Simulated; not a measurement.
# MgO: the γ surface of a lattice plane, part 3 of 3

How does the energy of MgO (P6_3/mmc, No. 194; 12 atoms in the cell) change over two coordinates at once? A grid of runs gives the map.

DFT PBE, scalar-relativistic, plane waves, PAW. The steps go on from the part before.

### Step 14. The map

31 points were computed, 113 more follow by symmetry. Energies in meV/Å², from the perfect crystal:

```
slide along a2 ↓, slide along a1 →  0/12  1/12  2/12  3/12  4/12  5/12  6/12  7/12  8/12  9/12  10/12  11/12
                             11/12    13    13    40    88   148   203   237   237   203   148     88     40
                             10/12    51    38    51    88   141   197   241   258   241   197    141     88
                              9/12   107    84    84   107   148   197   243   271   271   243    197    148
                              8/12   168   143   135   143   168   203   241   271   282   271    241    203
                              7/12   216   200   191   191   200   216   237   258   271   271    258    237
                              6/12   234   235   238   239   238   235   234   237   241   243    241    237
                              5/12   216   235   256   270   270   256   235   216   203   197    197    203
                              4/12   168   200   238   270   283   270   238   200   168   148    141    148
                              3/12   107   143   191   239   270   270   239   191   143   107     88     88
                              2/12    51    84   135   191   238   256   238   191   135    84     51     40
                              1/12    13    38    84   143   200   235   235   200   143    84     38     13
                              0/12     0    13    51   107   168   216   234   216   168   107     51     13
```

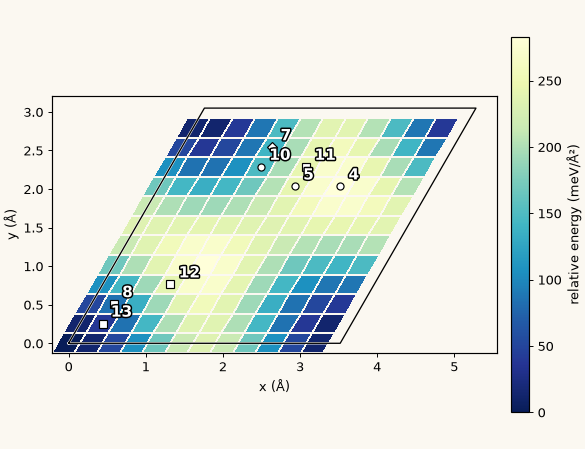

The map; numbers mark the steps of this session that print a point's run. In the figure: one coloured cell a grid point, the outline of one cell of the plane.

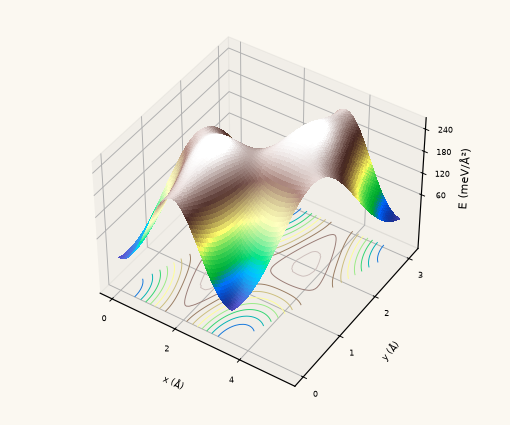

The same map in relief. In the figure: a relief with its contours projected below, the highest walls cut off.

On the same grid, pressure (GPa):

| slide along a2 ↓, slide along a1 → | 0/12 | 1/12 | 2/12 | 3/12 | 4/12 | 5/12 | 6/12 | 7/12 | 8/12 | 9/12 | 10/12 | 11/12 |
| --- | --- | --- | --- | --- | --- | --- | --- | --- | --- | --- | --- | --- |
| 11/12 | 0.01 | 0.01 | 0.02 | 0.11 | 0.30 | 0.53 | 0.70 | 0.70 | 0.53 | 0.30 | 0.11 | 0.02 |
| 10/12 | 0.06 | 0.06 | 0.06 | 0.11 | 0.23 | 0.42 | 0.60 | 0.67 | 0.60 | 0.42 | 0.23 | 0.11 |
| 9/12 | 0.24 | 0.22 | 0.22 | 0.24 | 0.30 | 0.42 | 0.57 | 0.68 | 0.68 | 0.57 | 0.42 | 0.30 |
| 8/12 | 0.52 | 0.54 | 0.56 | 0.54 | 0.52 | 0.53 | 0.60 | 0.68 | 0.71 | 0.68 | 0.60 | 0.53 |
| 7/12 | 0.79 | 0.92 | 1.02 | 1.02 | 0.92 | 0.79 | 0.70 | 0.67 | 0.68 | 0.68 | 0.67 | 0.70 |
| 6/12 | 0.91 | 1.19 | 1.46 | 1.57 | 1.46 | 1.19 | 0.91 | 0.70 | 0.60 | 0.57 | 0.60 | 0.70 |
| 5/12 | 0.79 | 1.19 | 1.64 | 1.95 | 1.95 | 1.64 | 1.19 | 0.79 | 0.53 | 0.42 | 0.42 | 0.53 |
| 4/12 | 0.52 | 0.92 | 1.46 | 1.95 | 2.15 | 1.95 | 1.46 | 0.92 | 0.52 | 0.30 | 0.23 | 0.30 |
| 3/12 | 0.24 | 0.54 | 1.02 | 1.57 | 1.95 | 1.95 | 1.57 | 1.02 | 0.54 | 0.24 | 0.11 | 0.11 |
| 2/12 | 0.06 | 0.22 | 0.56 | 1.02 | 1.46 | 1.64 | 1.46 | 1.02 | 0.56 | 0.22 | 0.06 | 0.02 |
| 1/12 | 0.01 | 0.06 | 0.22 | 0.54 | 0.92 | 1.19 | 1.19 | 0.92 | 0.54 | 0.22 | 0.06 | 0.01 |
| 0/12 | 0.00 | 0.01 | 0.06 | 0.24 | 0.52 | 0.79 | 0.91 | 0.79 | 0.52 | 0.24 | 0.06 | 0.01 |

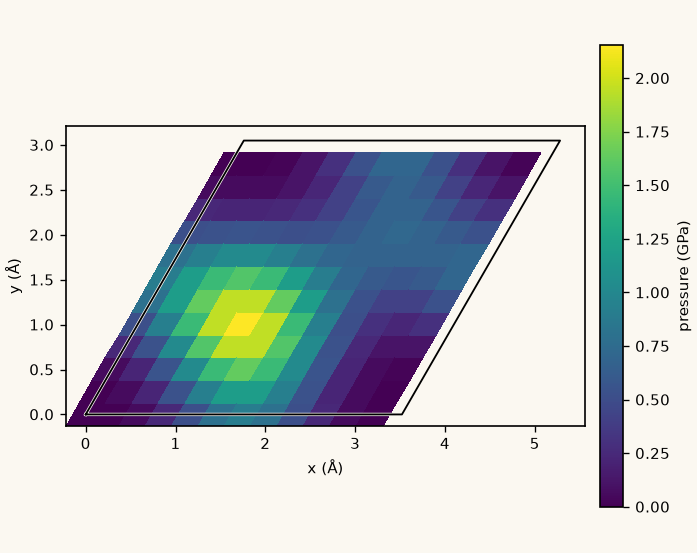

The pressure over the grid. In the figure: one coloured cell a grid point, the outline of one cell of the plane.

The largest force on an atom (eV/Å) at each point:

```tsv
slide along a2 ↓, slide along a1 →	0/12	1/12	2/12	3/12	4/12	5/12	6/12	7/12	8/12	9/12	10/12	11/12
11/12	0.49	0.49	1.06	1.76	2.47	3.08	3.43	3.43	3.08	2.47	1.76	1.06
10/12	0.99	1.00	0.99	1.76	2.58	3.33	3.88	4.07	3.88	3.33	2.58	1.76
9/12	1.60	1.53	1.53	1.60	2.47	3.33	4.04	4.44	4.44	4.04	3.33	2.47
8/12	2.20	1.98	2.12	1.98	2.20	3.08	3.88	4.44	4.65	4.44	3.88	3.08
7/12	2.65	2.31	2.64	2.64	2.31	2.65	3.43	4.07	4.44	4.44	4.07	3.43
6/12	2.82	2.48	3.02	3.22	3.02	2.48	2.82	3.43	3.88	4.04	3.88	3.43
5/12	2.65	2.48	3.16	3.57	3.57	3.16	2.48	2.65	3.08	3.33	3.33	3.08
4/12	2.20	2.31	3.02	3.57	3.78	3.57	3.02	2.31	2.20	2.47	2.58	2.47
3/12	1.60	1.98	2.64	3.22	3.57	3.57	3.22	2.64	1.98	1.60	1.76	1.76
2/12	0.99	1.53	2.12	2.64	3.02	3.16	3.02	2.64	2.12	1.53	0.99	1.06
1/12	0.49	1.00	1.53	1.98	2.31	2.48	2.48	2.31	1.98	1.53	1.00	0.49
0/12	0.00	0.49	0.99	1.60	2.20	2.65	2.82	2.65	2.20	1.60	0.99	0.49
```

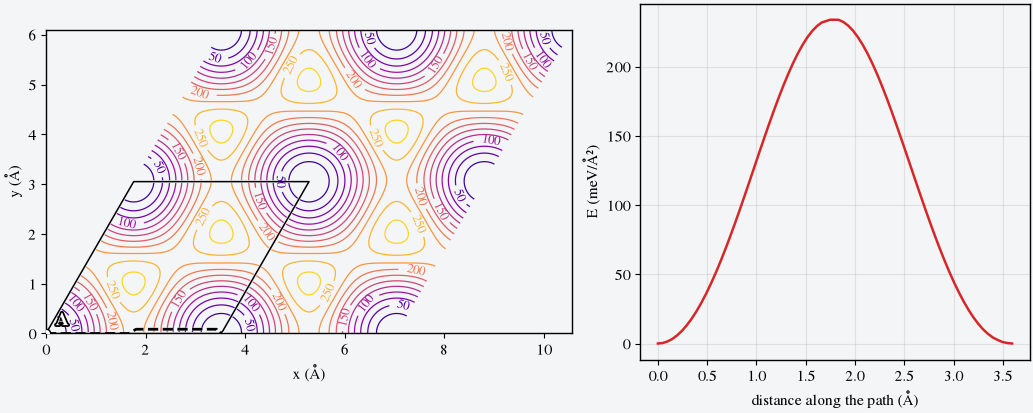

The easiest path on the interpolated surface, from A. The picture shows contour lines labelled in meV/Å², a line along the lowest path, the outline of one cell of the 2 × 2 shown, the energy along the path at the right.

### Step 15. Summary of results

This closing draws on all 3 parts.

| quantity | value |
| --- | --- |
| lowest point | (0/12, 0/12) of the map's two axes, 0 meV/Å² |
| highest computed point | (4/12, 4/12) of the map's two axes, 283 meV/Å² above the lowest |
| pressure (GPa) | 0.00 at (0/12, 0/12) of the map's two axes to 2.15 at (4/12, 4/12) of the map's two axes; 0.00 at the lowest point |
| largest force on an atom (eV/Å) | 0.00 at (0/12, 0/12) of the map's two axes to 4.65 at (8/12, 8/12) of the map's two axes; 0.00 at the lowest point |
| time for all points | 15 min on 2 threads, shared host |
| step 6, run with ecutwfc 40.4 Ry, preconditioner resta, chi_scale 0.1 (against step 5) | -0.1 meV/atom |
| step 9, run with symmetry.detect false, dispersion d3bjatm, ecutwfc left out (against step 8) | -221.3 meV/atom; the pressure goes from 0.2 to -2.8 GPa |

What this shows: The lowest computed point is at (0/12, 0/12) of the map's two axes, which is the perfect crystal itself. The grid shows no well of another kind. The highest computed point, (4/12, 4/12) of the map's two axes, lies 283 meV/Å² above the lowest. On the interpolated surface the easiest way out of the lowest well to its copy in the next cell or period passes a barrier of about 230 meV/Å².

Hardware for the timed run behind this: 2 threads of Arm Neoverse N1. The machine was shared with other jobs. The program was a development build.
